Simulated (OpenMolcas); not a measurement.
Multiconfigurational calculation for Cu²⁺

- system: Cu²⁺, among 8 point charges of −1.5 e at 1.69 Å, cube (Oh), whose field is part of the energies.
- method: state-averaged SS-CASPT2, IPEA shift 0.25, imaginary shift 0.1 hartree, closed shells 3s 3p correlated, active space 9 electrons in the shell 3d, basis ANO-RCC-VDZP, DKH2 scalar Hamiltonian, spin-orbit coupling by RASSI with atomic mean-field integrals (OpenMolcas)

## Input
```
&GATEWAY
Coord
1

Cu 0.0 0.0 0.0
Basis=ANO-RCC-VDZP
Group=XYZ
NoMove
AngMom=0.0 0.0 0.0
AMFI
XField
4 Angstrom 0
0.975722 0.975722 0.975722 -1.500000
0.975722 0.975722 -0.975722 -1.500000
0.975722 -0.975722 0.975722 -1.500000
0.975722 -0.975722 -0.975722 -1.500000
&SEWARD
&RASSCF
FileOrb=start.orb
Symmetry=1
Spin=2
nActEl=9 0 0
Inactive=3 6
Ras2=5 0
CIRoot=5 5 1
SDav=5
CIMx=300
Iter=120 100
PrWF=0.3
OrbListing=Nothing
MaxOrb=0
>>> COPY $Project.JobIph JOB001
&RASSI
NrOfJobIphs=1 5
1 2 3 4 5
IphNames
JOB001
EJob
SpinOrbit
DIPRint=1.0
SOCoupling=1000.0
Subsets=2
Property=9
'ANGMOM' 1 'ANGMOM' 2 'ANGMOM' 3 'MLTPL  1' 1 'MLTPL  1' 2 'MLTPL  1' 3
'AMFI' 1 'AMFI' 2 'AMFI' 3
SOProperty=3
'ANGMOM' 1 'ANGMOM' 2 'ANGMOM' 3
>>> COPY JOB001 $Project.JobIph
&CASPT2
Multistate=5 1 2 3 4 5
NoMult
Frozen=2 3
IPEA=0.25
Imaginary=0.1
MaxIter=60
WThr=0.0 0.3 0.05
PrWF=0.5
NoMix
```

The file start.orb holds starting orbitals from an earlier step. A driver script formed the levels outside the program, from RASSI's spin-orbit matrix and the CASPT2 energies (for multi-state variants, the effective Hamiltonian), averaged over the components of each term or state. The log and the time are those of the CASPT2 step.

Hardware: 1 thread of AMD EPYC (Zen 3), 16 GiB of memory available, shared host.

Run as:
```bash
OMP_NUM_THREADS=1 MOLCAS_MEM=1689 MOLCAS_PROJECT=a pymolcas a.inp > a.log  # once for each step of the input, in one work folder
```

## Output (extracts)
```
--- CASPT2 ---
Orbital specifications:
      -----------------------

      Symmetry species                           1   2
                                                ag  au
      Frozen orbitals                            2   3
      Inactive orbitals                          1   3
      Active orbitals                            5   0
      Secondary orbitals                         7  13
      Deleted orbitals                           0   0
      Number of basis functions                 15  19
Type of calculation                        SS-CASPT2
      Fock operator                              state-specific
      IPEA shift                                 0.25
      Real shift                                 0.00
      Imaginary shift                            0.10
      The input orbitals will be transformed to quasi-canonical
Reference energy:       -1659.7575087002
      E2 (Non-variational):      -0.5326120585
      Shift correction:          -0.0001367466
      E2 (Variational):          -0.5327488051
      Total energy:           -1660.2902575053
      Residual norm:              0.0000005014
      Reference weight:           0.92977
      Contributions to the CASPT2 correlation energy
      Active & Virtual Only:         -0.3066022569
      One Inactive Excited:          -0.1762104859
      Two Inactive Excited:          -0.0497993157
Reference energy:       -1659.7575087002
      E2 (Non-variational):      -0.5326116945
      Shift correction:          -0.0001367582
      E2 (Variational):          -0.5327484527
      Total energy:           -1660.2902571528
      Residual norm:              0.0000006120
      Reference weight:           0.92977
      Contributions to the CASPT2 correlation energy
      Active & Virtual Only:         -0.3066020733
      One Inactive Excited:          -0.1762103112
      Two Inactive Excited:          -0.0497993100
::    CASPT2 Root  1     Total energy:  -1660.29025751
::    CASPT2 Root  2     Total energy:  -1660.29025715
::    CASPT2 Root  3     Total energy:  -1660.29025541
::    CASPT2 Root  4     Total energy:  -1660.26351113
::    CASPT2 Root  5     Total energy:  -1660.26351154
```

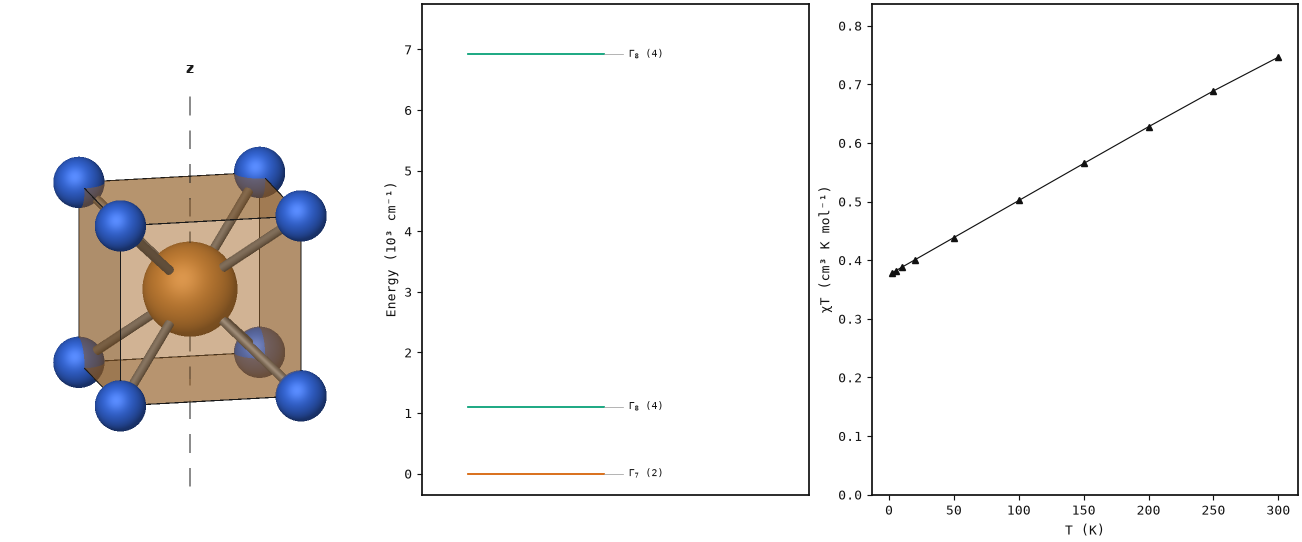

**Figure 1.** Cu²⁺ (3d⁹) among 8 point charges of −1.5 e at 1.69 Å, arranged as: cube (Oh), with its levels and susceptibility. Labels give the representation in O, Td, D4 or D3 as the site allows (double group for half-integer spin) where it could be assigned and, in brackets, the degeneracy; spin-free states, where drawn, share the zero of the spin-orbit levels. Powder susceptibility by Van Vleck's formula. The ground level is Γ₇, a Kramers doublet, 100 % from states of spin multiplicity 2. Its principal g values are 2.00, 2.00 and 2.00, isotropic. The next level lies at 1,110 cm⁻¹ (Γ₈). χT is 0.378 cm³ K mol⁻¹ at 2 K and 0.746 at 300 K, an effective moment of 2.44 μB.

## Results in brief

- outcome: converged
- energy of the lowest spin-free term: −1660.29026 hartree
- energy of the lowest spin-orbit level: −1660.29418 hartree
- CASPT2 correlation energy: −0.5327 hartree
- largest spread among components of a term: 0.5 cm⁻¹
- lowest reference weight: 0.930
- wall time: 0.9 s
- peak memory: 0.35 GiB

## Notes

Caveats: point charges lack covalency, field too small at true ligand charges.
